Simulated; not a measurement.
# MnS: spin-wave dispersion

MnS in the trigonal space group R3̄m; a = 3.660 Å and c = 8.913 Å. Magnons computed with PBEsol with a Hubbard term (U − J = 4.0 eV on Mn, a chosen value on which the result depends), from exchange couplings between the atomic moments.

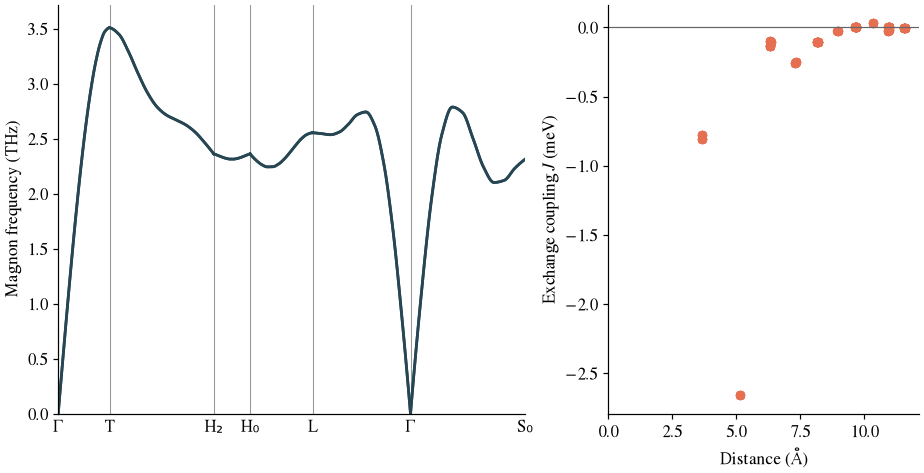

The order computed is antiferromagnetic, with moments of 4.38 μB on Mn. Of the magnetic orders that were compared for this material it has the lowest energy; the real crystal may still order differently. Two branches, one for each magnetic atom of the cell and coinciding, reach up to 3.51 THz, at T. From Γ towards T the energy starts out roughly in proportion to the wavevector, as it should in an antiferromagnet. The right-hand panel shows the strongest couplings. The largest, −2.7 meV between Mn atoms 5.17 Å apart, favours antiparallel moments. Energies are minus the sum of J e·e′ over all pairs, each counted twice, with unit vectors e. The energy of a magnon is set by couplings divided by the moment that turns. Here that is 4.9 μB an atom, more than the 4.4 μB inside the region counted as the atom: part of the spin density lies outside it. The path runs in the Brillouin zone of the magnetic cell, which is smaller than that of the crystal. Spin–orbit coupling, which would open a small gap at Γ, is left out.

Whether MnS takes this structure at room conditions isn't tested here.

Run time: 3 min on 4 threads of Arm Neoverse V1, shared host (SCF, exchange couplings and bands, from a saved state, PBEsol+U, spin-polarised, MnS, 4 atoms, k-mesh 8×8×8, cutoff 420 eV). The earlier runs whose files it reads are not counted.
